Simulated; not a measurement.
# GaLi+ (quartet): PBE, r2SCAN, PBE0, B3LYP, wB97X-V, wB97M-V, B2PLYP, RPA-PBE over vertical gaps between states, cc-pVQZ

How well do these functionals follow the top wave-function level for GaLi+ (quartet) over vertical gaps between states?

Method: cc-pVQZ, all electrons in the functionals, frozen cores in the correlation of double hybrids and RPA; program: unnamed code, Gaussian basis.

To be run: PBE, r2SCAN, PBE0, B3LYP, wB97X-V, wB97M-V, B2PLYP, RPA-PBE, at charge 1, quartet; charge 1, doublet.

10 further runs of the same task are left out: 2 for a known fault of the program, 6 that didn't finish, 2 set aside as unsound or not needed.

## 1. The geometry

The geometry is a PBE0/def2-TZVP stationary point (not a proven minimum). No spin-orbit coupling is included. The filled d shell of Ga may be among the frozen orbitals whatever the setting's name suggests; the logs give the count.

2 atoms, charge 1, spin multiplicity 4.

Atoms are counted from 1 here; the program's logs count them from 0.

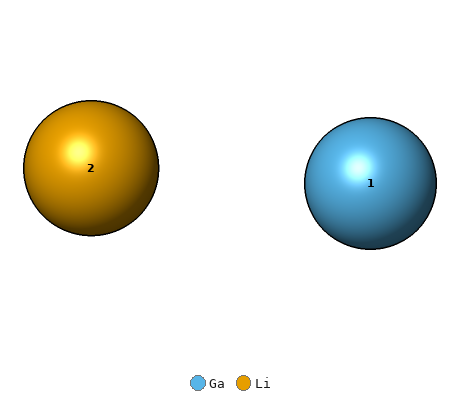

The geometry (gallium blue, lithium amber); atoms are numbered from 1 in the order of the file.

No dispersion term is added; wB97X-V, wB97M-V hold VV10 nonlocal correlation. B3LYP takes the VWN-RPA correlation.

The geometry shown and the zero of energy belong to the point charge 1, quartet. The yardstick, UCCSD(T), and other wave-function levels (R restricted, U unrestricted, valence and pair active spaces) come from earlier runs.

## 2. PBE, charge 1, quartet

File in.yaml:

```yaml
crystal:
  periodic: [false, false, false]
  atoms:
    - {symbol: Ga, position_ang: [0.000000, 0.000000, 0.000000]}
    - {symbol: Li, position_ang: [0.000000, 0.000000, 3.071200]}
basis:
  gaussian: {orbitals: cc-pVQZ}
total_charge: 1
magnetization: {spin_polarized: true, initial_magnetization: 3}
hamiltonian: {xc: {name: PBE}}
output: {orbitals: {seedname: orbitals}}
```

The run is started by

```bash
> dft run in.yaml --threads 1 --pin off --events-out ev --progress --plain --max-ram 2393MiB
```

Log:

```text
Functional definition: PBE
  name "PBE"
  cite "Perdew, Burke & Ernzerhof, Phys. Rev. Lett. 77, 3865 (1996) doi:10.1103/PhysRevLett.77.3865"
  parent pbe
  parameter kappa = 0.804
  parameter beta = 0.06672455060314922
  exchange = pbe_x(kappa = kappa, mu = beta*pi^2/3)
  correlation = pbe_c(beta = beta)
575 factors; their error is unknown
mean field evaluation 1: about -52563.0103 eV, gradient 8.3e0 eV
mean field evaluation 2: about -52563.2825 eV, gradient 6.2e0 eV
mean field evaluation 4: about -52563.4222 eV, gradient 3.3e-1 eV
mean field evaluation 8: about -52563.3707 eV, gradient 8.0e-4 eV
mean field evaluation 16: about -52563.3734 eV, gradient 4.9e-2 eV
mean field evaluation 32: about -52562.8791 eV, gradient 1.3e0 eV
mean field -52563.37070305 eV, -1931.6682446049 hartree, gradient 1.6e-5 eV, S^2 3.751317; 4 other end points of the search recorded, 0 dependent functions left out
reference -52563.37075597 eV, -1931.6682465496 hartree; 18, 15 occupied and 105, 108 virtual orbitals, 575 factors
Total energy: -52563.37075597 eV, -1931.6682465496 hartree
```

Run time: 7.5 s. Hardware: 1 thread of AMD EPYC 7B13, shared host.

From the report: ⟨S²⟩ of the determinant 3.751 (pure quartet: 3.75).

## 3. PBE, charge 1, doublet

Edit in.yaml of step 2 so:

```diff
@@ -8,3 +8,3 @@
 total_charge: 1
-magnetization: {spin_polarized: true, initial_magnetization: 3}
+magnetization: {spin_polarized: true, initial_magnetization: 1}
 hamiltonian: {xc: {name: PBE}}
```

The command is unchanged.

Log:

```text
Functional definition: PBE
  name "PBE"
  cite "Perdew, Burke & Ernzerhof, Phys. Rev. Lett. 77, 3865 (1996) doi:10.1103/PhysRevLett.77.3865"
  parent pbe
  parameter kappa = 0.804
  parameter beta = 0.06672455060314922
  exchange = pbe_x(kappa = kappa, mu = beta*pi^2/3)
  correlation = pbe_c(beta = beta)
575 factors; their error is unknown
mean field evaluation 1: about -52568.0064 eV, gradient 7.7e0 eV
mean field evaluation 2: about -52568.4636 eV, gradient 3.4e0 eV
mean field evaluation 4: about -52568.6177 eV, gradient 3.4e-1 eV
mean field evaluation 8: about -52568.5657 eV, gradient 1.3e-2 eV
mean field evaluation 16: about -52567.3616 eV, gradient 3.1e0 eV
mean field evaluation 32: about -52568.4388 eV, gradient 2.9e0 eV
mean field -52568.56569161 eV, -1931.8591569132 hartree, gradient 1.1e-5 eV, S^2 0.752680; 4 other end points of the search recorded, 0 dependent functions left out
reference -52568.56574552 eV, -1931.8591588942 hartree; 17, 16 occupied and 106, 107 virtual orbitals, 575 factors
Total energy: -52568.56574552 eV, -1931.8591588942 hartree
```

It took 6 s on 1 thread of AMD EPYC 7B13, shared host.

From the report: ⟨S²⟩ of the determinant 0.753 (pure doublet: 0.75).

From charge 1, quartet: -119.8 kcal/mol.

## 4. r2SCAN, charge 1, quartet

File in.yaml:

```yaml
crystal:
  periodic: [false, false, false]
  atoms:
    - {symbol: Ga, position_ang: [0.000000, 0.000000, 0.000000]}
    - {symbol: Li, position_ang: [0.000000, 0.000000, 3.071200]}
basis:
  gaussian: {orbitals: cc-pVQZ}
total_charge: 1
magnetization: {spin_polarized: true, initial_magnetization: 3}
hamiltonian: {xc: {name: r2SCAN}}
```

Launched as before.

Log, cut to the lines that bear on the results:

```text
Functional definition: r2SCAN
  name "r2SCAN"
  cite "Furness, Kaplan, Ning, Perdew & Sun, J. Phys. Chem. Lett. 11, 8208 (2020) doi:10.1021/acs.jpclett.0c02405"
  cite "Furness, Kaplan, Ning, Perdew & Sun, J. Phys. Chem. Lett. 11, 9248 (2020) doi:10.1021/acs.jpclett.0c03077"
  parent r2scan
[...]
575 factors; their error is unknown
[...]
mean field -52571.89339048 eV, -1931.9814475908 hartree, gradient 3.3e-5 eV, S^2 3.752532; 5 other end points of the search recorded, 0 dependent functions left out
reference -52571.89341250 eV, -1931.9814484001 hartree; 18, 15 occupied and 105, 108 virtual orbitals, 575 factors
Total energy: -52571.89341250 eV, -1931.9814484001 hartree
```

Wall time 17 s (1 thread of AMD EPYC 7B13, shared host); peak memory 0.25 GiB.

From the report: ⟨S²⟩ of the determinant 3.753 (pure quartet: 3.75).

## 5. r2SCAN, charge 1, doublet

Edit in.yaml of step 4 so:

```diff
@@ -8,3 +8,3 @@
 total_charge: 1
-magnetization: {spin_polarized: true, initial_magnetization: 3}
+magnetization: {spin_polarized: true, initial_magnetization: 1}
 hamiltonian: {xc: {name: r2SCAN}}
```

Launched as before.

Log:

```text
Functional definition: r2SCAN
  name "r2SCAN"
  cite "Furness, Kaplan, Ning, Perdew & Sun, J. Phys. Chem. Lett. 11, 8208 (2020) doi:10.1021/acs.jpclett.0c02405"
  cite "Furness, Kaplan, Ning, Perdew & Sun, J. Phys. Chem. Lett. 11, 9248 (2020) doi:10.1021/acs.jpclett.0c03077"
  parent r2scan
  parameter k0 = 0.174
  parameter k1 = 0.065
  parameter a1 = 4.9479
  exchange = r2scan_x(k0 = k0, k1 = k1, a1 = a1)
  correlation = r2scan_c
575 factors; their error is unknown
mean field evaluation 1: about -52576.1720 eV, gradient 6.3e0 eV
mean field evaluation 2: about -52576.5698 eV, gradient 5.5e0 eV
mean field evaluation 4: about -52576.6654 eV, gradient 1.5e-1 eV
mean field evaluation 8: about -52576.6108 eV, gradient 1.4e-1 eV
mean field evaluation 16: about -52575.3810 eV, gradient 3.5e0 eV
mean field -52576.61083842 eV, -1932.1548106051 hartree, gradient 7.1e-5 eV, S^2 0.758967; 1 other end points of the search recorded, 0 dependent functions left out
reference -52576.61085998 eV, -1932.1548113974 hartree; 17, 16 occupied and 106, 107 virtual orbitals, 575 factors
Total energy: -52576.61085998 eV, -1932.1548113974 hartree
```

It took 6.5 s on 1 thread of AMD EPYC 7B13, shared host.

From the report: ⟨S²⟩ of the determinant 0.759 (pure doublet: 0.75).

From charge 1, quartet: -108.8 kcal/mol.

## 6. PBE0, charge 1, quartet

Edit in.yaml of step 5 so:

```diff
@@ -8,3 +8,4 @@
 total_charge: 1
-magnetization: {spin_polarized: true, initial_magnetization: 1}
-hamiltonian: {xc: {name: r2SCAN}}
+magnetization: {spin_polarized: true, initial_magnetization: 3}
+hamiltonian: {xc: {name: PBE0}}
+output: {orbitals: {seedname: orbitals}}
```

The command is unchanged.

Log:

```text
Functional definition: PBE0
  name "PBE0"
  cite "Adamo & Barone, J. Chem. Phys. 110, 6158 (1999) doi:10.1063/1.478522"
  cite "Perdew, Burke & Ernzerhof, Phys. Rev. Lett. 77, 3865 (1996) doi:10.1103/PhysRevLett.77.3865"
  parent pbe
  parameter a = 0.25
  parameter kappa = 0.804
  parameter beta = 0.06672455060314922
  exchange = (1 - a)*pbe_x(kappa = kappa, mu = beta*pi^2/3) + a*exact_x
  correlation = pbe_c(beta = beta)
663 factors; their error is unknown
mean field evaluation 1: about -52564.3796 eV, gradient 4.3e0 eV
mean field evaluation 2: about -52564.5415 eV, gradient 8.6e-1 eV
mean field evaluation 4: about -52564.5489 eV, gradient 2.1e-1 eV
mean field evaluation 8: about -52564.8455 eV, gradient 2.5e-3 eV
mean field evaluation 16: about -52564.8455 eV, gradient 3.8e-5 eV
mean field -52564.84551918 eV, -1931.7224430980 hartree, gradient 3.8e-5 eV, S^2 3.751349; 1 other end points of the search recorded, 0 dependent functions left out
reference -52564.84555892 eV, -1931.7224445582 hartree; 18, 15 occupied and 105, 108 virtual orbitals, 663 factors
Total energy: -52564.84555892 eV, -1931.7224445582 hartree
```

It took 3.4 s on 1 thread of AMD EPYC 7B13, shared host.

From the report: ⟨S²⟩ of the determinant 3.751 (pure quartet: 3.75).

## 7. PBE0, charge 1, doublet

Edit in.yaml of step 6 so:

```diff
@@ -8,3 +8,3 @@
 total_charge: 1
-magnetization: {spin_polarized: true, initial_magnetization: 3}
+magnetization: {spin_polarized: true, initial_magnetization: 1}
 hamiltonian: {xc: {name: PBE0}}
```

Launched as before.

Log:

```text
Functional definition: PBE0
  name "PBE0"
  cite "Adamo & Barone, J. Chem. Phys. 110, 6158 (1999) doi:10.1063/1.478522"
  cite "Perdew, Burke & Ernzerhof, Phys. Rev. Lett. 77, 3865 (1996) doi:10.1103/PhysRevLett.77.3865"
  parent pbe
  parameter a = 0.25
  parameter kappa = 0.804
  parameter beta = 0.06672455060314922
  exchange = (1 - a)*pbe_x(kappa = kappa, mu = beta*pi^2/3) + a*exact_x
  correlation = pbe_c(beta = beta)
663 factors; their error is unknown
mean field evaluation 1: about -52569.0669 eV, gradient 5.4e0 eV
mean field evaluation 2: about -52569.3614 eV, gradient 4.2e0 eV
mean field evaluation 4: about -52569.4131 eV, gradient 1.3e-1 eV
mean field evaluation 8: about -52569.7210 eV, gradient 3.1e-1 eV
mean field evaluation 16: about -52569.0754 eV, gradient 3.3e0 eV
mean field -52569.72116706 eV, -1931.9016198527 hartree, gradient 3.7e-5 eV, S^2 0.755055; 1 other end points of the search recorded, 0 dependent functions left out
reference -52569.72120672 eV, -1931.9016213101 hartree; 17, 16 occupied and 106, 107 virtual orbitals, 663 factors
Total energy: -52569.72120672 eV, -1931.9016213101 hartree
```

It took 3.6 s on 1 thread of AMD EPYC 7B13, shared host.

From the report: ⟨S²⟩ of the determinant 0.755 (pure doublet: 0.75).

From charge 1, quartet: -112.4 kcal/mol.

## 8. B3LYP, charge 1, quartet

File in.yaml:

```yaml
crystal:
  periodic: [false, false, false]
  atoms:
    - {symbol: Ga, position_ang: [0.000000, 0.000000, 0.000000]}
    - {symbol: Li, position_ang: [0.000000, 0.000000, 3.071200]}
basis:
  gaussian: {orbitals: cc-pVQZ}
total_charge: 1
magnetization: {spin_polarized: true, initial_magnetization: 3}
hamiltonian: {xc: {name: B3LYP}}
```

Launched as before.

Log, cut to the lines that bear on the results:

```text
Functional definition: B3LYP
  name "B3LYP"
  cite "Stephens, Devlin, Chabalowski & Frisch, J. Phys. Chem. 98, 11623 (1994) doi:10.1021/j100096a001"
  cite "Becke, Phys. Rev. A 38, 3098 (1988) doi:10.1103/PhysRevA.38.3098"
  cite "Lee, Yang & Parr, Phys. Rev. B 37, 785 (1988) doi:10.1103/PhysRevB.37.785"
  cite "Vosko, Wilk & Nusair, Can. J. Phys. 58, 1200 (1980) doi:10.1139/p80-159"
[...]
651 factors; their error is unknown
[...]
mean field -52573.45151932 eV, -1932.0387077697 hartree, gradient 3.4e-5 eV, S^2 3.750850; 2 other end points of the search recorded, 0 dependent functions left out
reference -52573.45174876 eV, -1932.0387162015 hartree; 18, 15 occupied and 105, 108 virtual orbitals, 651 factors
Total energy: -52573.45174876 eV, -1932.0387162015 hartree
```

Wall time 5.5 s (1 thread of AMD EPYC 7B13, shared host).

From the report: ⟨S²⟩ of the determinant 3.751 (pure quartet: 3.75).

## 9. B3LYP, charge 1, doublet

Edit in.yaml of step 8 so:

```diff
@@ -8,3 +8,3 @@
 total_charge: 1
-magnetization: {spin_polarized: true, initial_magnetization: 3}
+magnetization: {spin_polarized: true, initial_magnetization: 1}
 hamiltonian: {xc: {name: B3LYP}}
```

The command is unchanged.

Log, cut to the lines that bear on the results:

```text
Functional definition: B3LYP
  name "B3LYP"
  cite "Stephens, Devlin, Chabalowski & Frisch, J. Phys. Chem. 98, 11623 (1994) doi:10.1021/j100096a001"
  cite "Becke, Phys. Rev. A 38, 3098 (1988) doi:10.1103/PhysRevA.38.3098"
  cite "Lee, Yang & Parr, Phys. Rev. B 37, 785 (1988) doi:10.1103/PhysRevB.37.785"
  cite "Vosko, Wilk & Nusair, Can. J. Phys. 58, 1200 (1980) doi:10.1139/p80-159"
[...]
651 factors; their error is unknown
[...]
mean field -52578.76926988 eV, -1932.2341314981 hartree, gradient 1.8e-5 eV, S^2 0.753157; 1 other end points of the search recorded, 0 dependent functions left out
reference -52578.76949467 eV, -1932.2341397591 hartree; 17, 16 occupied and 106, 107 virtual orbitals, 651 factors
Total energy: -52578.76949467 eV, -1932.2341397591 hartree
```

Run time: 4 s. Hardware: 1 thread of AMD EPYC 7B13, shared host.

From the report: ⟨S²⟩ of the determinant 0.753 (pure doublet: 0.75).

From charge 1, quartet: -122.6 kcal/mol.

(Part 1 of 2 ends here.)
